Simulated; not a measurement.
# Single-point calculation, with input and output: TiCo

System: TiCo (Pm-3m, 4 atoms in the cell).
Method: DFT PBE, scalar-relativistic, plane waves, PAW, spin-polarised.

The structure derives from a Materials Project entry. It belongs to a series of runs on one base structure; here: the reference on a denser mesh. Figures and captions count atoms from 1; the log counts them from 0 in places.

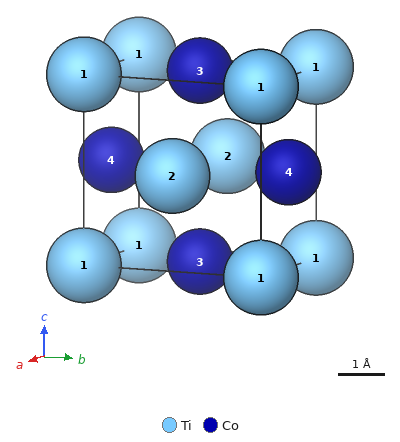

**Figure 1.** The input geometry (spheres-only view of the cell of the calculation, seen slightly off an axis; atoms are numbered from 1 in the order of the input).

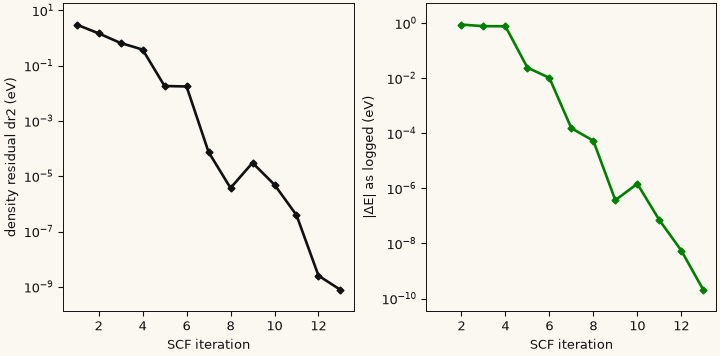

**Figure 2.** Convergence of the self-consistent field: density residual dr2 and size of the energy change against the SCF iteration. The residual comes down, with one marked jump up, by a factor of about 8, at step 9.

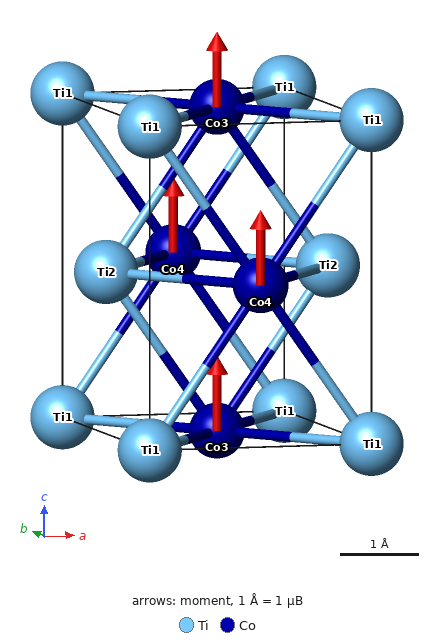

**Figure 3.** Magnetic moments of the sites as red arrows (ball-and-stick view of the cell of the calculation, seen slightly off an axis; atoms are numbered from 1 in the order of the input); small moments hardly show. The run is collinear, so the axis drawn is arbitrary. Site moments: Co3, Co4 (0.98 μB). They are counted near the atoms and needn't add up to the moment of the cell.

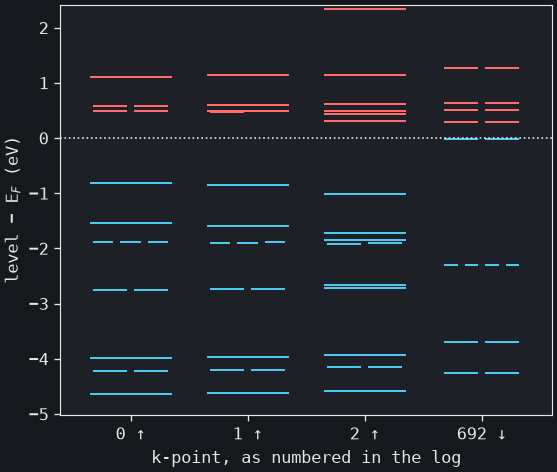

**Figure 4.** Kohn–Sham levels near the Fermi level (dotted) at the few k-points that the log prints; levels within 0.02 eV of each other stand side by side. The system is metallic on the full mesh.

The input that produced these results follows, with the program's output.

Input file
```yaml
crystal:
  lattice:
    - [2.9855872933, 0.0, 0.0]
    - [0.0, 4.2222580418, 0.0]
    - [0.0, 0.0, 4.2222580418]
  atoms:
    - { symbol: Ti, position: [0.0, 0.0, 0.0] }
    - { symbol: Ti, position: [0.0, 0.5, 0.5] }
    - { symbol: Co, position: [0.5, 0.5, 1.0], spin: 1.08 }
    - { symbol: Co, position: [0.5, 1.0, 0.5], spin: 1.08 }
basis:
  ecutwfc: 420
kpoints:
  mp_grid: { grid: [21, 12, 16] }
hamiltonian:
  xc: pbe
scf:
  occupations: { method: gaussian, width: 0.1 }
output:
  forces: true
  stress: true
  eigenvalues: true
  populations: true
magnetization:
  spin_polarized: true
```

Launched with:
```bash
dft run input.yaml --threads 2 --pin off --max-ram 5120MiB --backend cpu --events-out ev --progress --plain --runs-dir out
```

Log
```
Warning: crystal.symmetry: narrowed to the stabiliser of the k-point mesh — unitary ops 32 → 16; excluded 16 operations that carry a point of the 21×12×16 mesh (shift [0, 0, 0]) off the mesh (the run samples exactly the mesh kpoints.mp_grid names, as under crystal.symmetry.detect: false, and its converged state has the mesh's symmetry, not the crystal's; ε∞, the Born charges and the force constants of a linear response (`dielectric:` by the response, `phonons.method: dfpt`) are averaged over those of the crystal's operations that the state keeps within a tolerance, where `mesh_tensors`, `unaveraged_element` or `gamma_mean_max_change_ev_ang2` stands beside them; a row that `dielectric.field_direction` solves alone is averaged likewise, with nothing beside; a Γ-centred mesh of equal divisions is mapped onto itself by every operation and keeps the whole group, as does a half-shifted one under kpoints.further_shifts: images)
Engine: dft, x86_64-unknown-linux-gnu
Pseudopotentials: kind: paw
Pseudopotential: Ti, paw, valence charge 12, recommended cutoff 420 eV (normal), Ti.paw
Pseudopotential: Co, paw, valence charge 17, recommended cutoff 420 eV (normal), Co.paw
Functional definition: PBE
  parameter kappa = 0.804
  parameter beta = 0.06672455060314922
  exchange = pbe_x(kappa = kappa, mu = beta*pi^2/3)
  correlation = pbe_c(beta = beta)
Crystal: 4 atoms, lattice volume = 53.225 Å³
Basis set: ecut = 420 eV, 1021 PW (Γ), exchange–correlation on 40×60×60 points (8 copies of the dense FFT grid, shifted against one another)
Bands: 37, of which v1, the nominal top of the filled ones, is band 29 counted from 1 (28 counted from 0)
Symmetry: 16 space group operations
k-points: 693 of 4032
Non-local potential: Ti, projectors of the file, l = 0: 3, l = 1: 2, l = 2: 3, l = 3: 1
Non-local potential: Co, projectors of the file, l = 0: 3, l = 1: 2, l = 2: 3, l = 3: 1
PAW form: soft (Blöchl's): semilocal exchange-correlation on the pseudo side does not see the compensation charge
PAW one-centre angular grid: Ti, 590 points (default); XC on 64 Gauss nodes
PAW one-centre angular grid: Co, 590 points (default); XC on 64 Gauss nodes
Initial density: superposition of atomic densities (chi_scale 0.1, normalization cell)
Starting moments: Σ|m| = 2.16 μB on 2 of 4 sites
Initial wavefunctions: pseudopotential atomic-orbital guess
Functional: x = pbe(κ = 0.804, μ = 0.2195149727645171), c = pbe(β = 0.06672455060314922)
SCF iter   1: F=—  HF=-15252.560263 eV  |F-HF|=—  |Δ(HF+E_count)|=         —  Δρ=5.69e-2 (↑3.95e-2 ↓5.69e-2)  dr2=3.07e0  dr2_m=1.34e-1  M=1.859 μB ∫|m|=2.347 μB  β_m=0.30  ethr=3.10e-3  ⟨swp⟩=3.7  Hψ=155951  notcnv=0
Mixer restart at iter 1: flushing history
preconditioner: auto → Kerker (q_TF=auto, 2.768 Å⁻¹)  [metal: Δε(μ)=0.001 eV  Ē_g=4.199 eV  σ=0.100 eV  W_gap=0.00  n_scr=18 (ndim 8)  ℏωp=26.0 eV  f_vac=0.000  D(μ)=2.25/eV (n_scr^D=18)]
spin=Collinear: Kerker preconditioning applied to the charge; magnetization (m = ρ↑ − ρ↓) channel mixes plain (no charge-response kernel on spin).
SCF iter   2: F=—  HF=-15251.674890 eV  |F-HF|=—  |Δ(HF+E_count)|=   8.85e-1  Δρ=2.98e-2 (↑2.53e-2 ↓2.98e-2)  dr2=1.48e0  dr2_m=7.63e-2  M=1.854 μB ∫|m|=2.347 μB  β_m=0.40  ethr=3.10e-3  ⟨swp⟩=2.0  Hψ=83682  notcnv=0  defer=2817
SCF iter   3: F=—  HF=-15252.451107 eV  |F-HF|=—  |Δ(HF+E_count)|=   7.76e-1  Δρ=1.82e-2 (↑1.57e-2 ↓1.82e-2)  dr2=6.63e-1  dr2_m=2.61e-2  M=1.818 μB ∫|m|=2.324 μB  β_m=0.68  ethr=2.56e-3  ⟨swp⟩=2.0  Hψ=69686  notcnv=0  defer=2817
SCF iter   4: F=—  HF=-15253.221129 eV  |F-HF|=—  |Δ(HF+E_count)|=   7.70e-1  Δρ=1.55e-2 (↑1.06e-2 ↓1.55e-2)  dr2=3.83e-1  dr2_m=3.60e-3  M=1.757 μB ∫|m|=2.223 μB  β_m=0.77  ethr=1.14e-3  ⟨swp⟩=2.7  Hψ=85860  notcnv=0  defer=2670
SCF iter   5: F=—  HF=-15253.245387 eV  |F-HF|=—  |Δ(HF+E_count)|=   2.43e-2  Δρ=4.93e-3 (↑4.93e-3 ↓3.58e-3)  dr2=1.84e-2  dr2_m=2.86e-4  M=1.737 μB ∫|m|=2.172 μB  β_m=0.84  ethr=6.60e-4  ⟨swp⟩=2.2  Hψ=79493  notcnv=0  defer=2422
SCF iter   6: F=—  HF=-15253.255690 eV  |F-HF|=—  |Δ(HF+E_count)|=   1.03e-2  Δρ=4.08e-3 (↑3.56e-3 ↓4.08e-3)  dr2=1.77e-2  dr2_m=4.92e-5  M=1.749 μB ∫|m|=2.188 μB  β_m=0.92  ethr=3.17e-5  ⟨swp⟩=2.3  Hψ=75123  notcnv=0  defer=2357
SCF iter   7: F=—  HF=-15253.255842 eV  |F-HF|=—  |Δ(HF+E_count)|=   1.53e-4  Δρ=2.26e-4 (↑2.10e-4 ↓2.26e-4)  dr2=7.54e-5  dr2_m=1.67e-6  M=1.753 μB ∫|m|=2.196 μB  β_m=0.96  ethr=3.06e-5  ⟨swp⟩=2.0  Hψ=68317  notcnv=0  defer=2359
SCF iter   8: F=—  HF=-15253.255896 eV  |F-HF|=—  |Δ(HF+E_count)|=   5.36e-5  Δρ=1.16e-4 (↑1.16e-4 ↓1.00e-4)  dr2=3.75e-6  dr2_m=4.38e-6  M=1.754 μB ∫|m|=2.198 μB  β_m=0.98  ethr=1.30e-7  ⟨swp⟩=2.0  Hψ=91926  notcnv=0  defer=2359
SCF iter   9: F=—  HF=-15253.255896 eV  |F-HF|=—  |Δ(HF+E_count)|=   3.73e-7  Δρ=2.05e-4 (↑7.39e-5 ↓2.05e-4)  dr2=3.06e-5  dr2_m=2.15e-6  M=1.754 μB ∫|m|=2.200 μB  β_m=0.98  ethr=6.47e-9  ⟨swp⟩=2.0  Hψ=81177  notcnv=0  defer=2359
SCF iter  10: F=—  HF=-15253.255897 eV  |F-HF|=—  |Δ(HF+E_count)|=   1.47e-6  Δρ=6.79e-5 (↑3.81e-5 ↓6.79e-5)  dr2=4.93e-6  dr2_m=1.22e-7  M=1.754 μB ∫|m|=2.202 μB  β_m=0.95  ethr=6.47e-9  ⟨swp⟩=2.1  Hψ=92374  notcnv=0  defer=2359
SCF iter  11: F=—  HF=-15253.255897 eV  |F-HF|=—  |Δ(HF+E_count)|=   7.11e-8  Δρ=1.64e-5 (↑1.39e-5 ↓1.64e-5)  dr2=3.92e-7  dr2_m=1.81e-9  M=1.754 μB ∫|m|=2.201 μB  β_m=0.78  ethr=6.47e-9  ⟨swp⟩=2.0  Hψ=59649  notcnv=0  defer=2359
SCF iter  12: F=—  HF=-15253.255897 eV  |F-HF|=—  |Δ(HF+E_count)|=   5.54e-9  Δρ=1.57e-6 (↑1.57e-6 ↓1.32e-6)  dr2=2.53e-9  dr2_m=1.32e-10  M=1.754 μB ∫|m|=2.201 μB  β_m=0.88  ethr=6.76e-10  ⟨swp⟩=2.0  Hψ=60929  notcnv=0  defer=2359
SCF iter  13: F=-15253.255897 eV  HF=-15253.255897 eV  |F-HF|=6.73e-10  |Δ(HF+E_count)|=  2.07e-10  Δρ=9.43e-7 (↑4.98e-7 ↓9.43e-7)  dr2=7.75e-10  dr2_m=2.80e-11  M=1.754 μB ∫|m|=2.202 μB  ethr=4.37e-12  ⟨swp⟩=6.0  Hψ=175328  notcnv=0
SCF 1 converged in 13 iterations: F = -15253.255897 eV  dr2 = 7.75e-10
  greatest PAW one-centre occupation: 1.000 electrons in one spin orbital (limit 2), on the Co atom at site 3 (counted from 0), in its partial waves of l = 1
SCF converged after 13 iterations
Magnetization: 1.7538 μB (29.8769 up, 28.1231 down)
Absolute magnetization: 2.2114 μB (∫|ρ↑−ρ↓|, with the PAW one-centre terms)
Spin contamination: 0.1472 ħ² per cell (⟨S²⟩ above its minimum at these occupations)
Per-site moments (μB) at R_I (Å): [(-0.03428767044221871, 1.0665577069950365), (-0.03428767044221877, 1.0665577069950365), (0.9819643056221458, 1.0665577069950365), (0.9819643056221462, 1.0665577069950365)]
Free energy (F): -15253.255897 eV
Harris-Foulkes:  -15253.255897 eV  (|F-HF|=6.73e-10)
Internal energy: -15253.239968 eV  (E = F + TS)
E sigma→0 (E₀):  -15253.247933 eV
Entropy (-TS):   -0.015929 eV (-3.982 meV/atom)
Fermi energy:    16.663624 eV
--- Per-component energies (eV) ---
  E_band       = -809.655542
  E_kinetic    = 1458.364831
  E_local      = -7764.013216  (includes V_loc(G=0)·N_el)
  E_nonlocal   = 919.583752
  E_hartree    = 3277.032800
  E_xc         = -515.385497
  E_vxc        = -657.494207  (∫ρ·V_xc dr)
  E_paw        = -5125.408178  (= ΣΔE_a)
  E_vpaw       = -1320.164802  (= ΣTr[D̂ρ^β])
  E_aug_tail   = 0.000349  (compensation charges beyond the density's cutoff)
  E_ewald      = -7503.414810
  E_smearing   = -0.015929  (= −TS)
  E_closure    = 0.000000  (closes the sum)
  Σ components = -15253.255897   (vs F -15253.255897, Δ=0.00e0)
--- Forces (eV/Å), atoms counted from 1 ---
  atom   1  Ti    -0.00000000    -0.00000000     0.00000000
  atom   2  Ti    -0.00000000    -0.00000000    -0.00000000
  atom   3  Co     0.00000000     0.00000000     0.00000000
  atom   4  Co     0.00000000    -0.00000000     0.00000000
  max |Σ_I F_I| component: 2.45e-29 eV/Å
--- Stress (GPa, compression-positive) ---
       -0.057987      -0.000000       0.000000
        0.000000      -0.031150       0.000000
        0.000000       0.000000      -0.011221
  P = ⅓ Tr σ = -0.0335 GPa (-0.335 kbar)
--- Band table (eV; the first three rows and the last of 1386) ---
  k-point 0 ↑: bands = ["-79.1004", "-79.0977", "-42.3832", "-42.3830", "-42.3623", "-42.3621", "-42.3621", "-42.3582", "-40.4295", "-40.3683", "-16.7906", "-16.7905", "-16.5383", "-16.5382", "-16.5381", "-16.4881", "8.9414", "12.0287", "12.4481", "12.4482", "12.6823", "13.9133", "13.9133", "14.7699", "14.7699", "14.7700", "15.1248", "15.8553", "17.1441", "17.1442", "17.2516", "17.2518", "17.7773", "19.1239", "19.1240", "19.3481", "19.3482"]
  k-point 1 ↑: bands = ["-79.1004", "-79.0977", "-42.3830", "-42.3830", "-42.3625", "-42.3625", "-42.3621", "-42.3583", "-40.4287", "-40.3687", "-16.7888", "-16.7882", "-16.5413", "-16.5407", "-16.5377", "-16.4887", "8.9803", "12.0414", "12.4639", "12.4650", "12.6926", "13.9215", "13.9340", "14.7618", "14.7669", "14.7809", "15.0750", "15.8064", "17.1336", "17.1454", "17.1554", "17.2605", "17.7979", "19.0919", "19.1246", "19.2902", "19.2928"]
  k-point 2 ↑: bands = ["-79.1004", "-79.0978", "-42.3829", "-42.3824", "-42.3636", "-42.3631", "-42.3620", "-42.3584", "-40.4263", "-40.3698", "-16.7832", "-16.7811", "-16.5502", "-16.5480", "-16.5364", "-16.4903", "9.0961", "12.0732", "12.5097", "12.5155", "12.7230", "13.9461", "13.9950", "14.7381", "14.7567", "14.8120", "14.9363", "15.6504", "16.9629", "17.1042", "17.1495", "17.2806", "17.8033", "18.9996", "19.1268", "19.1298", "19.1317"]
  k-point 692 ↓: bands = ["-77.9384", "-77.9384", "-41.2514", "-41.2514", "-41.2510", "-41.2510", "-41.2245", "-41.2245", "-40.3889", "-40.3889", "-16.8154", "-16.8154", "-16.8137", "-16.8137", "-16.5101", "-16.5101", "12.4096", "12.4096", "12.9589", "12.9589", "14.3688", "14.3688", "14.3692", "14.3692", "16.6437", "16.6437", "16.9532", "16.9532", "17.1753", "17.1753", "17.2961", "17.2961", "17.9375", "17.9375", "19.3092", "19.3092", "19.3159"]
--- Löwdin populations: 4 sites ---
  site symbol       q [e]    m [muB]
     0     Ti     11.8308    -0.0483
     1     Ti     11.8308    -0.0483
     2     Co     16.8079     0.9670
     3     Co     16.8079     0.9670
  spilling = 0.012460 (of n_electrons = 58.000000)
```

File populations.tsv
```
# site	symbol	l	j	q_up	q_dn
# orbitals = lowdin
# n_electrons = 58.000000
# spilling = 0.012460
0	Ti	0_3S	-	0.965344	0.964962
0	Ti	0_4S	-	0.469645	0.473604
0	Ti	1_3P	-	2.996358	2.996596
0	Ti	2_3D	-	1.459921	1.504377
1	Ti	0_3S	-	0.965344	0.964962
1	Ti	0_4S	-	0.469645	0.473604
1	Ti	1_3P	-	2.996358	2.996596
1	Ti	2_3D	-	1.459921	1.504377
2	Co	0_3S	-	0.990012	0.990259
2	Co	0_4S	-	0.474148	0.447319
2	Co	1_3P	-	2.996939	2.996799
2	Co	2_3D	-	4.426352	3.486037
3	Co	0_3S	-	0.990012	0.990259
3	Co	0_4S	-	0.474148	0.447319
3	Co	1_3P	-	2.996939	2.996799
3	Co	2_3D	-	4.426352	3.486037
```

Summary

```csv
quantity,value
outcome,converged
space group (tolerance 0.01 Å),Pm-3m (221)
electrons treated,58
free energy,−15253.2559 eV
Fermi energy,16.664 eV
gap on the k-point mesh,none (metallic)
net moment of the cell,1.75 μB
integrated absolute moment,2.21 μB
pressure,−0.03 GPa
largest force (length of the vector),under 0.001 eV/Å
hardware,"2 threads of Intel Xeon @ 2.70GHz, 189 GiB of memory available, shared host"
wall time,3 min (CPU time 5.5 min)
peak memory,1.9 GiB
```

The program warns: the k-point mesh lowers the symmetry that the run can use.
